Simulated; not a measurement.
# EuZn: parallel and opposed starts, part 2 of 2

A self-consistent run ends on one state, which hangs on the start. Several orders of EuZn are therefore started and their energies compared.

Plane-wave spin-polarised DFT; first run at LDA with U = 7.8 eV on Eu f; each input names its own settings.

So far, largest site moment (μB): step 2 (order 1, typed as ferro +) 6.96; step 3 (order 2, typed as antiferro q=(0,1/2,1/2) +−) 6.98.

In doubt: couplings from runs with rigid moments are approximate, which bears on exchange couplings and what follows from them.

### Step 4. Run 3 (antiferro q=(0,0,1/2) +−)

Level of this step: LDA with U = 7.8 eV on Eu f; plane-wave spin-polarised DFT, collinear, default PAW files, self-consistent single point.

The density is converged from the given moments; the state reached depends on that start.

This order needs a doubled cell of 4 atoms.

This run holds the same structure in another cell (b 7.616 → 3.808 Å, c 5.385 → 7.616 Å, α 45.0 → 90.0°).

The input, input.yaml:

```yaml
crystal:
  lattice:
    - [3.808, 0.0, 0.0]
    - [0.0, 3.808, 0.0]
    - [0.0, 0.0, 7.616]
  atoms:
    - { symbol: Eu, position: [0.0, 0.0, 0.0], spin: 7.0 }
    - { symbol: Eu, position: [0.0, 0.0, 0.5], spin: -7.0 }
    - { symbol: Zn, position: [0.5, 0.5, 0.25] }
    - { symbol: Zn, position: [0.5, 0.5, 0.75] }
magnetization:
  spin_polarized: true
kpoints:
  mp_grid: { grid: [12, 12, 6] }
hamiltonian:
  xc: lda
  hubbard: { sites: [{ species: Eu, l: f, u_eff: 7.8 }] }
scf:
  occupations: { method: fermi_dirac, width: 0.1 }
checkpoint:
  write: ground.run
  compress: false
  write_wavefunctions: false
  write_every: 100000
```

On the command line:

```
$ dft run input.yaml --threads 2 --pin off --max-ram 5120MiB --backend cpu --events-out ev --progress --plain --runs-dir out
```

Numbers of over 12 decimals in the logs are rounded to 6 here.

Log:

```text
[...]
Crystal: 4 atoms, lattice volume = 110.439 Å³
Basis set: ecut = 420 eV, 2153 PW (Γ)
Bands: 45, of which v1, the nominal top of the filled ones, is band 29 counted from 1 (28 counted from 0)
Symmetry: 16 space group operations
[...]
k-points: 112 of 864
[...]
k-point 1 ↑: bands = [... 25 lower, 6.2785, 6.3138, 7.3524, 10.0574, 10.1551, 10.9567, 11.4701, 11.4701, ... 12 higher]
  k-point 2 ↑: bands = [... 25 lower, 6.2781, 6.3138, 8.2606, 9.8758, 10.0953, 10.8909, 11.7175, 11.7175, ... 12 higher]
  k-point 111 ↓: bands = [... 25 lower, 6.3284, 6.7427, 8.7793, 8.7793, 8.9861, 8.9861, 11.2658, 11.5761, ... 12 higher]
Occupation matrices written to <dir>
[key lines of the parts left out:]
SCF converged after 13 iterations (8 of them in the search for the orbital order of the open f shells)
Magnetization: 0.0000 μB (29.0000 up, 29.0000 down)
Free energy (F): -23624.015824 eV
Fermi energy:    9.328702 eV
```

Elapsed: 76 s, on 2 threads of Arm Neoverse V2, shared host; peak memory 1.1 GiB; 2.5 min of CPU time.

Site moment by atom:

```
atom  site moment (μB)
 Eu1              6.95
 Eu2             -6.95
 Zn3              0.00
 Zn4              0.00
```

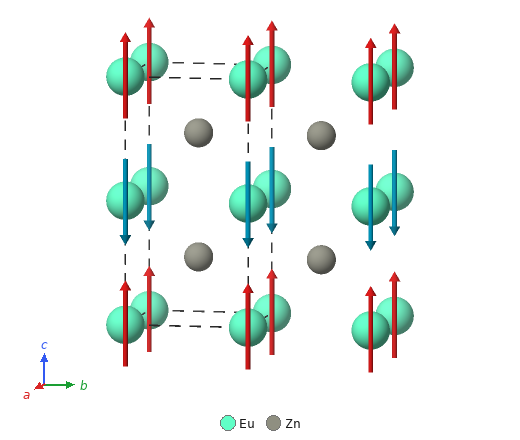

Site moment as arrows, the longest 6.95 μB. Up and down stand for the sign. Arrows give size and sign along the axis of quantisation, drawn up and down the page. The two directions have two colours. 1×2×1 cells are drawn. Some periodic images of atoms are drawn too.

The run ends antiferromagnetic, with moments up to 6.95 μB, 2.02 meV an atom above the first run in free energy.

### Step 5. Start 4: antiferro q=(1/2,1/2,1/2) +−

The density is converged from the given moments; the state reached depends on that start.

The cell is doubled to 4 atoms to hold this order.

This run holds the same structure in another cell (a 3.808 → 7.616 Å, b 3.808 → 5.385 Å, c 7.616 → 5.385 Å, α 90.0 → 60.0°, β 90.0 → 45.0°, γ 90.0 → 45.0°).

input.yaml, the sections that differ from step 4:

```yaml
crystal:
  lattice:
    - [7.616, 0.0, 0.0]
    - [3.808, 3.808, 0.0]
    - [3.808, 0.0, 3.808]
  atoms:
    - { symbol: Eu, position: [0.0, 0.0, 0.0], spin: 7.0 }
    - { symbol: Eu, position: [0.5, 0.0, 0.0], spin: -7.0 }
    - { symbol: Zn, position: [0.75, 0.5, 0.5] }
    - { symbol: Zn, position: [0.25, 0.5, 0.5] }
kpoints:
  mp_grid: { grid: [6, 12, 12] }
# magnetization, hamiltonian, scf, checkpoint: as in step 4
```

Log:

```text
[...]
Crystal: 4 atoms, lattice volume = 110.439 Å³
Basis set: ecut = 420 eV, 2109 PW (Γ)
Bands: 45, of which v1, the nominal top of the filled ones, is band 29 counted from 1 (28 counted from 0)
Symmetry: 48 space group operations
[...]
k-points: 44 of 864
[...]
k-point 0 ↑: bands = [... 25 lower, 6.2747, 8.1871, 8.1871, 8.1871, 8.4368, 10.1913, 10.1913, 13.8097, ... 12 higher]
  k-point 1 ↑: bands = [... 25 lower, 6.2730, 7.5533, 8.2723, 8.2723, 9.2249, 10.1473, 10.2243, 13.3935, ... 12 higher]
  k-point 2 ↑: bands = [... 25 lower, 6.2683, 6.9750, 8.5157, 8.5157, 9.8636, 10.2671, 10.3180, 12.7352, ... 12 higher]
  k-point 43 ↓: bands = [... 25 lower, 6.2750, 6.2767, 9.6785, 9.6785, 9.9183, 9.9183, 10.3349, 10.7600, ... 12 higher]
Occupation matrices written to <dir>
[key lines of the parts left out:]
SCF converged after 13 iterations (8 of them in the search for the orbital order of the open f shells)
Magnetization: 0.0000 μB (29.0000 up, 29.0000 down)
Free energy (F): -23624.001492 eV
Fermi energy:    9.326302 eV
```

It took 31 s on 2 threads; peak memory 0.73 GiB; 60 s of CPU time.

The run ends antiferromagnetic, with moments up to 6.94 μB, 5.60 meV an atom above the first run in free energy.

### Step 6. The states side by side

Lowest of the starts tried; no proof of the ground state. Ranking, by row:

```
                 typed order        final state  order kept  energy over the lowest (meV an atom)  energy (meV a magnetic atom)  largest moment (μB)  net moment (μB a cell)  atoms
  antiferro q=(0,1/2,1/2) +-  antiferromagnetic         yes                                     0                             0                6.975                       0      4
                     ferro +      ferromagnetic         yes                                  3.96                          7.92                6.963                   7.237      2
    antiferro q=(0,0,1/2) +-  antiferromagnetic         yes                                  5.98                         11.96                6.953                       0      4
antiferro q=(1/2,1/2,1/2) +-  antiferromagnetic         yes                                 9.562                         19.12                6.937                       0      4
```

### Step 7. Do the couplings give these energies?

Couplings from a run on the lowest state (rigid moments), the nearest shells, then any above a tenth of the largest J:

```
 pair  distance (Å)  mean J (meV)  range within the shell (meV)
Eu–Eu          3.81        0.0975                          0.97
Eu–Eu          5.39        -0.221                         0.098
Eu–Eu          6.60         0.481                             0
Eu–Eu          7.62         0.151                         0.020
Eu–Eu          8.51      -0.00763                        0.0090
Eu–Eu          9.33       -0.0743                             0
```

With E = −Σ J e·e over ordered pairs, summed pair by pair out to 10.77 Å, the orders cost (meV a magnetic atom):

```
                 typed order  self-consistent  from the couplings
  antiferro q=(0,1/2,1/2) +-              0.0                 0.0
                     ferro +              7.9                 8.6
    antiferro q=(0,0,1/2) +-             12.0                 9.6
antiferro q=(1/2,1/2,1/2) +-             19.1                17.1
```

### Step 8. What came out

* lowest state found: antiferromagnetic (typed antiferro q=(0,1/2,1/2) +−)
* largest site moment in that state: 6.98 μB
* net moment a cell in that state: 0 μB
* next state: ferromagnetic, 7.92 meV a magnetic atom higher

What this shows: Of the runs that finished, the antiferromagnetic state from the start «antiferro q=(0,1/2,1/2) +−» lies lowest, with moments up to 6.98 μB, 7.9 meV a magnetic atom below the next, a ferromagnetic state. The moments on Eu change by no more than 1 % between the orders, so they keep their size. The couplings rank the orders as the self-consistent runs do; the largest miss is 2.36 meV, on an order at 12.0 meV.

What this leaves open: Only free energies at a smearing of 0.1 eV are compared; with states at the Fermi level the differences shift at zero width. Only 4 distinct collinear end states were compared; further patterns, canted and longer-period orders are not in the ranking. The cell is a database entry; whether it is the phase that this substance takes at low temperature was not checked, so the results belong to this structure alone. The 4f shell is half filled, so it carries no orbital moment to first order.

[Logs and program files are shortened in this print: banners, set-up blocks, solver, clock and traceback lines can be left out without a mark of their own.]

[Logs are printed without paths, hosts, clocks, repeated set-up lines and the standing remarks that a program may print on its own settings, such as how far it seeks lower states.]

[Hosts, paths, dates, database ids (printed as entryN), source tags and the programs' standing remarks are cut or masked in the printed files.]

[Where a cell is said to come from a database of computed structures, the database is the Materials Project.]
